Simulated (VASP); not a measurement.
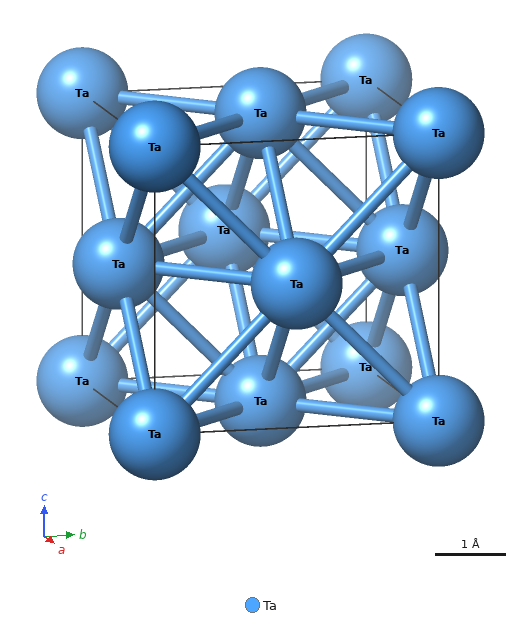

Fig. 1: The structure (ball-and-stick view of the cell of the calculation, seen slightly off an axis).

**Ta: charges calculation (part 1 of 2)**

The run: charges calculation of Ta (4 atoms in the cell). Method and program: Kohn-Sham DFT of a periodic cell, PBE, VASP PAW PBE potentials, recommended, no spin polarisation (VASP 6.6.1).

The structure derives from an entry of the Crystallography Open Database.

## OSZICAR
```
N       E                     dE             d eps       ncg     rms          rms(c)
DAV:   1     0.410894096067E+03    0.41089E+03   -0.25168E+04  1040   0.174E+03
DAV:   2    -0.334340399198E+02   -0.44433E+03   -0.43958E+03  1182   0.492E+02
DAV:   3    -0.481806828233E+02   -0.14747E+02   -0.14039E+02  1332   0.764E+01
DAV:   4    -0.485906118439E+02   -0.40993E+00   -0.39854E+00  1254   0.101E+01
DAV:   5    -0.486055276653E+02   -0.14916E-01   -0.14656E-01  1430   0.137E+00    0.245E+01
DAV:   6    -0.470758502930E+02    0.15297E+01   -0.18170E+00  1136   0.111E+01    0.118E+01
DAV:   7    -0.466018462578E+02    0.47400E+00   -0.16332E+00  1198   0.980E+00    0.715E-01
DAV:   8    -0.465972490371E+02    0.45972E-02   -0.37039E-02  1200   0.147E+00    0.250E-01
DAV:   9    -0.465971878493E+02    0.61188E-04   -0.25455E-03  1238   0.275E-01    0.671E-02
DAV:  10    -0.465971899171E+02   -0.20678E-05   -0.50392E-04  1260   0.105E-01    0.225E-02
DAV:  11    -0.465972001284E+02   -0.10211E-04   -0.13720E-04  1228   0.345E-02    0.860E-04
DAV:  12    -0.465972067738E+02   -0.66455E-05   -0.73400E-05  1110   0.438E-03    0.707E-04
DAV:  13    -0.465972089424E+02   -0.21686E-05   -0.19999E-05   680   0.156E-03    0.450E-05
DAV:  14    -0.465972094196E+02   -0.47716E-06   -0.49374E-06   678   0.564E-04    0.259E-05
DAV:  15    -0.465972096475E+02   -0.22794E-06   -0.21405E-06   640   0.365E-04    0.323E-05
DAV:  16    -0.465972097627E+02   -0.11519E-06   -0.12556E-06   628   0.168E-04    0.939E-06
DAV:  17    -0.465972098091E+02   -0.46366E-07   -0.48181E-07   618   0.139E-04
   1 F= -.46597210E+02 E0= -.46282636E+02  d E =-.629148E+00
```

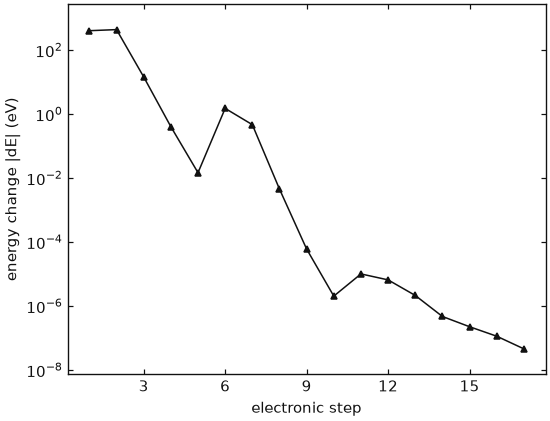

Fig. 2: Convergence of the self-consistent field: energy change |dE| against the electronic step. It takes 17 electronic steps. The density is held fixed in the first few steps, and dE rises again when its update begins.

## Parts of OUTCAR
```
PREC = Accurate
   ENCUT = 520
   EDIFF = 1E-7
   ISMEAR = 0
   LREAL = F
   LASPH = T
   NELM = 80
   ISIF = 2
   GGA = PE
   LORBIT = 10
   NELMIN = 4

 ion  position               nearest neighbor table
   1  0.000  0.000  0.000-   2 2.98   3 2.98   4 2.98   2 2.98   3 2.98   2 2.98   4 2.98   2 2.98
                             3 2.98   4 2.98   3 2.98   4 2.98
   2  0.000  0.500  0.500-   1 2.98   3 2.98   4 2.98   1 2.98   4 2.98   1 2.98   3 2.98   1 2.98
                             3 2.98   4 2.98   4 2.98   3 2.98
   3  0.500  0.000  0.500-   1 2.98   2 2.98   4 2.98   1 2.98   4 2.98   2 2.98   4 2.98   4 2.98
                             1 2.98   2 2.98   1 2.98   2 2.98
   4  0.500  0.500  0.000-   1 2.98   2 2.98   3 2.98   2 2.98   3 2.98   1 2.98   3 2.98   3 2.98
                             1 2.98   2 2.98   2 2.98   1 2.98

  LATTYP: Found a simple cubic cell.
 ALAT       =     4.2200000000

  Lattice vectors:

 A1 = (   4.2200000000,   0.0000000000,   0.0000000000)
 A2 = (   0.0000000000,   4.2200000000,   0.0000000000)
 A3 = (   0.0000000000,   0.0000000000,   4.2200000000)

Analysis of symmetry for initial positions (statically):
=====================================================================
 Subroutine PRICEL returns following result:

  LATTYP: Found a face centered cubic cell.
 ALAT       =     4.2200000000

  Lattice vectors:

 A1 = (   2.1100000000,  -2.1100000000,   0.0000000000)
 A2 = (   2.1100000000,   0.0000000000,   2.1100000000)
 A3 = (   0.0000000000,  -2.1100000000,   2.1100000000)

   4 primitive cells build up your supercell.

 Routine SETGRP: Setting up the symmetry group for a
 simple cubic supercell.

 Subroutine GETGRP returns: Found 48 space group operations
 (whereof 48 operations were pure point group operations)
 out of a pool of 48 trial point group operations.

The static configuration has the point symmetry O_h .

Analysis of symmetry for dynamics (positions and initial velocities):
=====================================================================
 Subroutine PRICEL returns following result:

  LATTYP: Found a face centered cubic cell.
 ALAT       =     4.2200000000

  Lattice vectors:

 A1 = (   2.1100000000,  -2.1100000000,   0.0000000000)
 A2 = (   2.1100000000,   0.0000000000,   2.1100000000)
 A3 = (   0.0000000000,  -2.1100000000,   2.1100000000)

   4 primitive cells build up your supercell.

 Routine SETGRP: Setting up the symmetry group for a
 simple cubic supercell.

 Subroutine GETGRP returns: Found 48 space group operations
 (whereof 48 operations were pure point group operations)
 out of a pool of 48 trial point group operations.

The dynamic configuration has the point symmetry O_h .

 Subroutine INISYM returns: Found 48 space group operations
 (whereof 48 operations are pure point group operations),
 and found     4 'primitive' translations

----------------------------------------------------------------------------------------

                                     Primitive cell

  volume of cell :      18.7879

  direct lattice vectors                    reciprocal lattice vectors
     2.110000000 -2.110000000  0.000000000     0.236966825 -0.236966825 -0.236966825
     2.110000000  0.000000000  2.110000000     0.236966825  0.236966825  0.236966825
     0.000000000 -2.110000000  2.110000000    -0.236966825 -0.236966825  0.236966825

  length of vectors
     2.983990617  2.983990617  2.983990617     0.410438580  0.410438580  0.410438580

  position of ions in fractional coordinates (direct lattice)
     0.000000000  0.000000000  0.000000000

  ion indices of the primitive-cell ions
   primitive index   ion index
                 1           1

----------------------------------------------------------------------------------------

 KPOINTS: Automatic mesh

Automatic generation of k-mesh.
 Grid dimensions read from file:
 generate k-points for:    6    6    6

 Generating k-lattice:

  Cartesian coordinates                     Fractional coordinates (reciprocal lattice)
     0.039494471  0.000000000  0.000000000     0.166666667  0.000000000  0.000000000
     0.000000000  0.039494471  0.000000000     0.000000000  0.166666667  0.000000000
     0.000000000  0.000000000  0.039494471     0.000000000  0.000000000  0.166666667

  Length of vectors
     0.039494471  0.039494471  0.039494471

  Shift w.r.t. Gamma in fractional coordinates (k-lattice)
     0.000000000  0.000000000  0.000000000

 Subroutine IBZKPT returns following result:
 ===========================================

 Found     20 irreducible k-points:

 Following reciprocal coordinates:
            Coordinates               Weight
  0.000000  0.000000  0.000000      1.000000
  0.166667  0.000000  0.000000      6.000000
  0.333333  0.000000  0.000000      6.000000
  0.500000  0.000000  0.000000      3.000000
  0.166667  0.166667  0.000000     12.000000
  0.333333  0.166667  0.000000     24.000000
  0.500000  0.166667  0.000000     12.000000
  0.333333  0.333333  0.000000     12.000000
  0.500000  0.333333  0.000000     12.000000
  0.500000  0.500000  0.000000      3.000000
  0.166667  0.166667  0.166667      8.000000
  0.333333  0.166667  0.166667     24.000000
  0.500000  0.166667  0.166667     12.000000
  0.333333  0.333333  0.166667     24.000000
  0.500000  0.333333  0.166667     24.000000
  0.500000  0.500000  0.166667      6.000000
  0.333333  0.333333  0.333333      8.000000
  0.500000  0.333333  0.333333     12.000000
  0.500000  0.500000  0.333333      6.000000
  0.500000  0.500000  0.500000      1.000000
   k-points           NKPTS =     20   k-points in BZ     NKDIM =     20   number of bands    NBANDS=     26
   number of dos      NEDOS =    301   number of ions     NIONS =      4
   total plane-waves  NPLWV =  32768
   dimension x,y,z NGX =    32 NGY =   32 NGZ =   32
   dimension x,y,z NGXF=    64 NGYF=   64 NGZF=   64
   ions per type =               4
   NGX,Y,Z   is equivalent  to a cutoff of  12.61, 12.61, 12.61 a.u.
   NGXF,Y,Z  is equivalent  to a cutoff of  25.21, 25.21, 25.21 a.u.
 SYSTEM =  unknown system
   PREC   = accura    normal or accurate (medium, high low for compatibility)
   ISTART =      0    job   : 0-new  1-cont  2-samecut
   ICHARG =      2    charge: 1-file 2-atom 10-const
   ISPIN  =      1    spin polarized calculation?
   LNONCOLLINEAR =      F non collinear calculations
   LSORBIT =      F    spin-orbit coupling
   LASPH  =      T    aspherical Exc in radial PAW
   ENCUT  =  520.0 eV  38.22 Ry    6.18 a.u.   7.85  7.85  7.85*2*pi/ulx,y,z
   NELM   =     80;   NELMIN=  4; NELMDL= -5     # of ELM steps
   EDIFF  = 0.1E-06   stopping-criterion for ELM
   LREAL  =      F    real-space projection
   EDIFFG = 0.1E-05   stopping-criterion for IOM
   NSW    =      0    number of steps for IOM
   IBRION =     -1    ionic relax: 0-MD 1-quasi-New 2-CG
   NFREE  =      0    steps in history (QN), initial steepest desc. (CG)
   ISIF   =      2    stress and relaxation
   ISYM   =      2    0-nonsym 1-usesym 2-fastsym
   POTIM  = 0.5000    time-step for ionic-motion
   TEBEG  =    0.0;   TEEND  =   0.0 temperature during run
   PSTRESS=    0.0 pullay stress
   NELECT =      44.0000    total number of electrons
   NUPDOWN=      -1.0000    fix difference up-down
   EMIN   =  10.00;   EMAX   =-10.00  energy-range for DOS
   EFERMI =   0.00;   METHOD = LEGACY
   ISMEAR =     0;   SIGMA  =   0.50  broadening in eV -4-tet -1-fermi 0-gaus
   EFERMI_NEDOS =   21; number of points for ismear=-14 and -15
   IALGO  =     38    algorithm
   IMIX   =      4    mixing-type and parameters
     AMIX     =   0.40;   BMIX     =  1.00
     AMIX_MAG =   1.60;   BMIX_MAG =  1.00
  volume/ion in A,a.u.               =      18.79       126.79
  Fermi-wavevector in a.u.,A,eV,Ry     =   1.369556  2.588086 25.520242  1.875685
  Thomas-Fermi vector in A             =   2.495421
   LORBIT       =     10    0 simple, 1 ext, 2 COOP (PROOUT), +10 PAW based schemes
   GGA     = PE    functional components
   LHFCALC =     F    Hartree Fock is set to
   AEXX    =    0.0000 exact exchange contribution
   IVDW    =     0    specifies the selected vdW correction
   LEPSILON=     F    determine dielectric tensor
   LRPA    =     F    only Hartree local field effects (RPA)
 non-spin polarized calculation
 Gauss-broadening in eV      SIGMA  =   0.50
  energy-cutoff  :      520.00
  volume of cell :       75.15
 maximum number of plane-waves:      2048
 NGX is ok and might be reduce to    32
   NGX = 15   NGY = 15   NGZ = 15

 number of electron      43.9999989 magnetization

 Free energy of the ion-electron system (eV)
  ---------------------------------------------------
  ext. energy  EPLUGINS =         0.00000000
  ---------------------------------------------------
  free energy    TOTEN  =       -46.59720981 eV

  energy without entropy =      -45.96806224  energy(sigma->0) =      -46.28263603

 E-fermi :   5.5457     XC(G=0): -12.4063     alpha+bet :-12.7494
```
